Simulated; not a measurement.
# Formation energy of Cl_O in SiO₂

Cl on an O site (Cl_O) in SiO₂ (P3₂21), in a supercell of 72 atoms. The total energies were computed with HSE06. Formation energies are given with chemical potentials of the pure elements. For O that is the O-rich limit. Other conditions shift all charge states alike, by an amount that depends on the compounds of Cl too. The solid line is the lowest formation energy, dotted lines continue each charge state, and the slope is the charge.

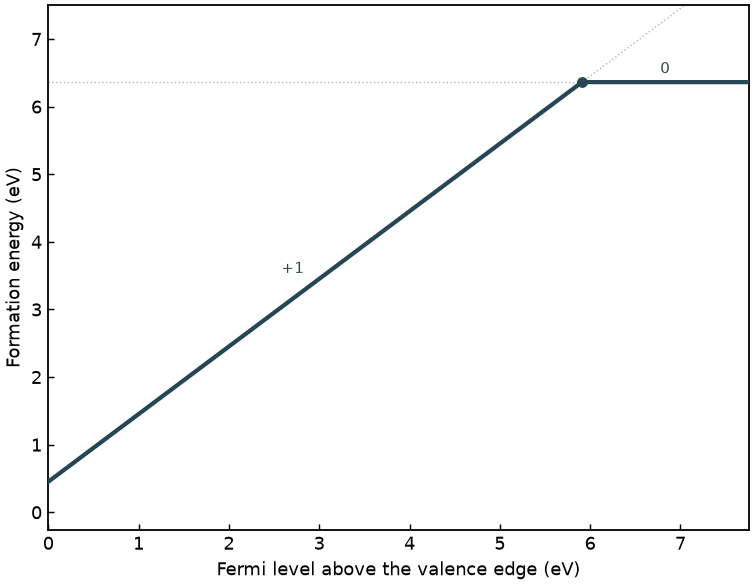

From the valence edge to the conduction edge the lowest charge state goes +1 → 0. The transition level is ε(+1/0) = 5.91 eV above the valence edge.

Charge states from +1 to 0 were run. The corrections for finite cell size reach 0.55 eV. The gap is 7.75 eV in HSE06; for gaps this wide it too falls short as a rule. The chemical potential of Cl is that of the pure element; where a compound with the host's elements holds it more firmly, the true limit is lower, which raises all these energies alike and leaves the levels alone.

Measured cost of this study's runs, whether or not they are used above, all on 8 threads of Arm Neoverse V1, shared host:

| run | level | formula | atoms | charge | k-mesh | cutoff | wall time |
| --- | --- | --- | --- | --- | --- | --- | --- |
| relaxation of atoms, from a saved state | HSE06, spin-polarised | Si24ClO47 | 72 | 0 | 1×1×1 | 420 eV | 18 min |
| relaxation of atoms, from a saved state | HSE06 | Si24ClO47 | 72 | +1 | 1×1×1 | 420 eV | 5 min |
| relaxation of atoms | HSE06 | SiO2 | 18 | 0 | 2×2×1 | 420 eV | 19 s |
| SCF and fields at the nuclei, from a saved state | HSE06, spin-polarised | Si24ClO47 | 72 | 0 | 1×1×1 | 420 eV | 92 s |
| SCF, from a saved state | HSE06 | Si24ClO47 | 72 | +1 | 1×1×1 | 420 eV | 40 s |
| SCF and bands | HSE06 | SiO2 | 18 | 0 | 2×2×1 | 420 eV | 11 min |
| place-levels (post-processing) | HSE06 | Si24ClO47 | 72 | 0 | – | – | 0.18 s |

Each time is that of one step. Some steps read the files of earlier runs, which need not all be listed here.
